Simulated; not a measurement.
## Single-point calculation of SnAs

The run: single-point calculation of SnAs (Fmm2, 2 atoms in the cell). Method and program: DFT PBE, scalar-relativistic, plane waves, PAW, no spin polarisation.

The structure derives from an entry of the Crystallography Open Database. Figures and captions count atoms from 1; the log counts them from 0 in places.

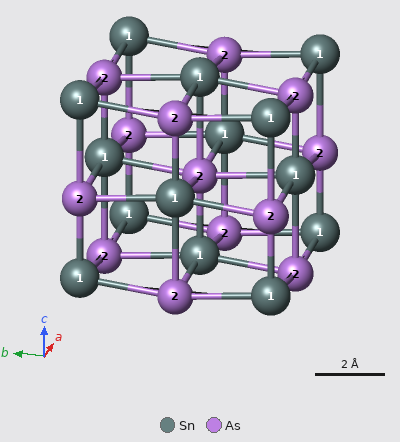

The structure (ball-and-stick view of the cell 4 times as large as that of the calculation, set on its symmetry axes, seen at an oblique angle; atoms are numbered from 1 in the order of the input). Near neighbours in the crystal (not all of them lie inside the picture): Sn has 6 As at 2.49 to 3.08 Å; As has 6 Sn at 2.49 to 3.08 Å.

**Input file**
```yaml
crystal:
  lattice:
    - [0.0, 2.7851889741, 2.9012385147]
    - [2.7851889741, 0.0, 2.9012385147]
    - [2.7851889741, 2.7851889741, 0.0]
  atoms:
    - { symbol: Sn, position: [-0.0208184414, 0.0208184414, 0.0208184414] }
    - { symbol: As, position: [0.5329859126, 0.4670140874, 0.4670140874] }
basis:
  ecutwfc: 420
kpoints:
  mp_grid: { grid: [14, 14, 14] }
hamiltonian:
  xc: pbe
scf:
  occupations: { method: gaussian, width: 0.15 }
output:
  forces: true
  stress: true
  eigenvalues: true
  write_density: true
  write_potential: true
  elf: true
  volumetric_format: npy
```

Run as:
```bash
dft run input.yaml --threads 1 --pin off --max-ram 2048MiB --backend cpu --events-out ev --progress --plain --runs-dir out
```

**Output**
```
Engine: dft, x86_64-unknown-linux-gnu
Pseudopotentials: kind: paw
Pseudopotential: Sn, paw, valence charge 14, recommended cutoff 420 eV (normal), Sn.paw
Pseudopotential: As, paw, valence charge 15, recommended cutoff 420 eV (normal), As.paw
Functional definition: PBE
  parameter kappa = 0.804
  parameter beta = 0.06672455060314922
  exchange = pbe_x(kappa = kappa, mu = beta*pi^2/3)
  correlation = pbe_c(beta = beta)
Crystal: 2 atoms, lattice volume = 45.011 Å³
Basis set: ecut = 420 eV, 901 PW (Γ), exchange–correlation on 54×54×54 points (8 copies of the dense FFT grid, shifted against one another)
Bands: 19, of which v1, the nominal top of the filled ones, is band 15 counted from 1 (14 counted from 0)
Symmetry: 4 space group operations
Space group: Fmm2 (ITA 42), of the structure as read, at distance tolerance 3.6e-5 Å
k-points: 428 of 2744 (time reversal used)
Non-local potential: Sn, projectors of the file, l = 0: 2, l = 1: 2, l = 2: 2, l = 3: 2
Non-local potential: As, projectors of the file, l = 0: 2, l = 1: 2, l = 2: 3, l = 3: 1
PAW form: soft (Blöchl's): semilocal exchange-correlation on the pseudo side does not see the compensation charge
PAW one-centre angular grid: Sn, 590 points (default); XC on 64 Gauss nodes
PAW one-centre angular grid: As, 590 points (default); XC on 64 Gauss nodes
Initial density: superposition of atomic densities (neutral atoms: chi_scale 0, normalization atom), corrected by the library's trained network
Initial wavefunctions: pseudopotential atomic-orbital guess
Functional: x = pbe(κ = 0.804, μ = 0.2195149727645171), c = pbe(β = 0.06672455060314922)
SCF iter   1: F=—  HF=-10880.163830 eV  |F-HF|=—  |Δ(HF+E_count)|=         —  Δρ=1.72e-3  dr2=1.39e-3  ethr=1.77e-3  ⟨swp⟩=5.2  Hψ=38957  notcnv=0
preconditioner: auto → Kerker (q_TF=auto, 2.536 Å⁻¹)  [metal: Δε(μ)=0.012 eV  Ē_g=18.683 eV  σ=0.150 eV  W_gap=0.04  n_scr=14 (ndim 8)  ℏωp=24.1 eV  f_vac=0.000  D(μ)=0.67/eV (n_scr^D=0)]
SCF iter   2: F=—  HF=-10880.163024 eV  |F-HF|=—  |Δ(HF+E_count)|=   8.06e-4  Δρ=1.01e-3  dr2=5.21e-4  ethr=4.79e-6  ⟨swp⟩=2.0  Hψ=14065  notcnv=0
SCF iter   3: F=—  HF=-10880.163023 eV  |F-HF|=—  |Δ(HF+E_count)|=   8.47e-7  Δρ=4.47e-4  dr2=8.21e-5  ethr=1.79e-6  ⟨swp⟩=2.0  Hψ=12143  notcnv=0
SCF iter   4: F=—  HF=-10880.163002 eV  |F-HF|=—  |Δ(HF+E_count)|=   2.02e-5  Δρ=2.17e-4  dr2=1.45e-5  ethr=2.83e-7  ⟨swp⟩=2.9  Hψ=14275  notcnv=0
SCF iter   5: F=—  HF=-10880.162998 eV  |F-HF|=—  |Δ(HF+E_count)|=   4.01e-6  Δρ=4.49e-5  dr2=1.04e-6  ethr=4.99e-8  ⟨swp⟩=2.0  Hψ=12138  notcnv=0
SCF iter   6: F=—  HF=-10880.162999 eV  |F-HF|=—  |Δ(HF+E_count)|=   6.03e-7  Δρ=3.35e-5  dr2=4.14e-7  ethr=3.59e-9  ⟨swp⟩=2.0  Hψ=14288  notcnv=0
SCF iter   7: F=-10880.162999 eV  HF=-10880.162999 eV  |F-HF|=6.08e-8  |Δ(HF+E_count)|=   1.66e-7  Δρ=1.48e-5  dr2=7.37e-8  ethr=3.45e-10  ⟨swp⟩=6.7  Hψ=51639  notcnv=0
SCF 1 converged in 7 iterations: F = -10880.162999 eV  dr2 = 7.37e-8
  greatest PAW one-centre occupation: 0.999 electrons in one spin orbital (limit 2), on the As atom at site 1 (counted from 0), in its partial waves of l = 2
SCF converged after 7 iterations
Free energy (F): -10880.162999 eV
Harris-Foulkes:  -10880.162999 eV  (|F-HF|=6.08e-8)
Internal energy: -10880.155449 eV  (E = F + TS)
E sigma→0 (E₀):  -10880.159224 eV
Entropy (-TS):   -0.007550 eV (-3.775 meV/atom)
Fermi energy:    11.759279 eV
--- Per-component energies (eV) ---
  E_band       = -281.432383
  E_kinetic    = 292.445730
  E_local      = -2442.678694  (includes V_loc(G=0)·N_el)
  E_nonlocal   = -702.670273
  E_hartree    = 1436.081462
  E_xc         = -463.101377
  E_vxc        = -177.126620  (∫ρ·V_xc dr)
  E_paw        = -5971.830578  (= ΣΔE_a)
  E_vpaw       = -123.576493  (= ΣTr[D̂ρ^β])
  E_aug_tail   = 0.000007  (compensation charges beyond the density's cutoff)
  E_ewald      = -3028.401726
  E_smearing   = -0.007550  (= −TS)
  E_closure    = -0.000000  (closes the sum)
  Σ components = -10880.162999   (vs F -10880.162999, Δ=0.00e0)
--- Forces (eV/Å), atoms counted from 1 ---
  atom   1  Sn    -1.77705085     0.00000000     0.00000000
  atom   2  As     1.77704631     0.00000000     0.00000000
  max |Σ_I F_I| component: 4.54e-6 eV/Å
--- Stress (GPa, compression-positive) ---
       21.397046       0.000000       0.000000
        0.000000       6.747389       0.000000
        0.000000       0.000000       1.202729
  P = ⅓ Tr σ = 9.7824 GPa (97.824 kbar)
--- Band table (eV; the first three rows and the last of 428) ---
  k-point 0: bands = ["-23.8461", "-23.8337", "-23.8223", "-23.8207", "-23.8190", "-9.8955", "-9.8639", "-9.8611", "-9.8548", "-9.8538", "-1.8739", "9.4624", "10.2124", "10.5352", "11.0416", "15.9020", "16.4136", "17.9229", "18.1706"]
  k-point 1: bands = ["-23.8461", "-23.8336", "-23.8222", "-23.8207", "-23.8190", "-9.8965", "-9.8647", "-9.8599", "-9.8542", "-9.8530", "-1.8106", "8.7238", "10.3382", "10.7564", "11.2893", "15.7039", "16.3260", "17.7175", "17.9151"]
  k-point 2: bands = ["-23.8460", "-23.8334", "-23.8221", "-23.8206", "-23.8189", "-9.8993", "-9.8670", "-9.8570", "-9.8522", "-9.8504", "-1.6223", "7.5860", "10.3792", "10.8029", "11.9015", "15.2143", "16.0337", "16.8791", "17.9043"]
  k-point 427: bands = ["-23.8454", "-23.8342", "-23.8226", "-23.8189", "-23.8173", "-9.9357", "-9.8750", "-9.8665", "-9.8197", "-9.8188", "0.5814", "5.6745", "6.6052", "8.4515", "8.5179", "14.0989", "20.0317", "20.1776", "20.8149"]
```

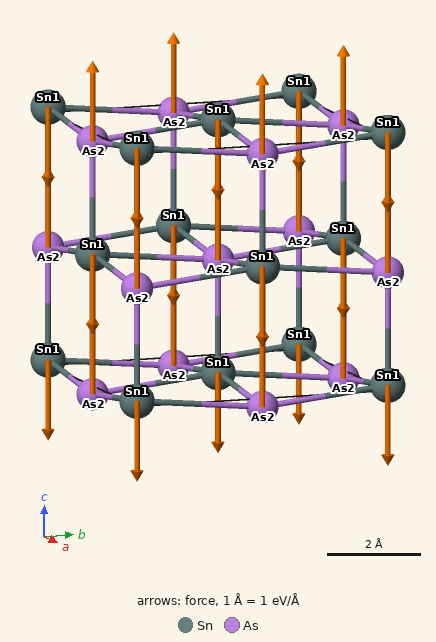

Forces on the atoms as orange arrows (ball-and-stick view of the cell 4 times as large as that of the calculation, set on its symmetry axes, seen slightly off an axis; atoms are numbered from 1 in the order of the input). The largest act on Sn1 (1.78 eV/Å); As2 (1.78 eV/Å). The geometry is not a stationary point of this energy.

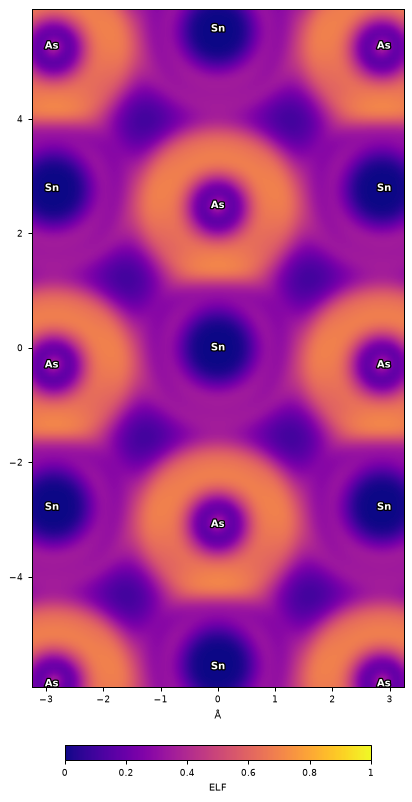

Electron localisation function on the (100) plane of the conventional cell. The plane passes through Sn and As nuclei. Sn–As (2.49 Å): the ELF is about 0.60 at the midpoint. The fields are those of the smooth PAW valence density.

**Key numbers**

| quantity | value |
| --- | --- |
| outcome | converged |
| space group (tolerance 0.01 Å) | Fmm2 (42) |
| electrons treated | 29 |
| free energy | −10880.1630 eV |
| Fermi energy | 11.759 eV |
| gap on the k-point mesh | none (metallic) |
| pressure | 9.78 GPa |
| largest force (length of the vector) | 1.777 eV/Å |
| hardware | 1 thread of AMD EPYC (Zen 5), 32 GiB of memory available, shared host |
| wall time | 12 s |
| peak memory | 0.69 GiB |
